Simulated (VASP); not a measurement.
# AgBr: electron bands, by element

AgBr (space group F4̄3m, No. 216); a = 6.240 Å. Calculated in VASP with the LDA functional and spin–orbit coupling (8 × 8 × 8 k-points). The size of the dots shows how much of each state lies on each element, as shares of the weight projected on atoms.

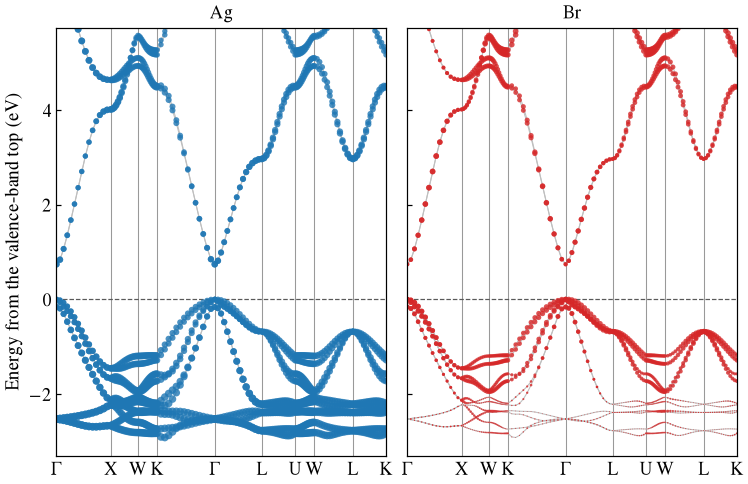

At the valence-band top, between Γ and L (about 7 % of the way from Γ), 52 % of the weight lies on Ag and 48 % on Br. At the conduction-band bottom, at Γ, 71 % of the weight lies on Ag and 29 % on Br. Along this path the valence-band top lies between Γ and L (about 7 % of the way from Γ) and the conduction-band bottom at Γ. The gap is 0.74 eV, only 3 meV less than the smallest vertical one. LDA as a rule gives too small a gap, so the measured one is probably larger. This is not the usual form of AgBr, which has the space group Fm3̄m.

Measured cost: 4.7 min on 4 MPI ranks of AMD EPYC 7R43 (Zen 3), shared host (VASP, SCF and bands, LDA, spin-orbit, AgBr, 2 atoms, k-mesh 8×8×8, cutoff 400 eV).
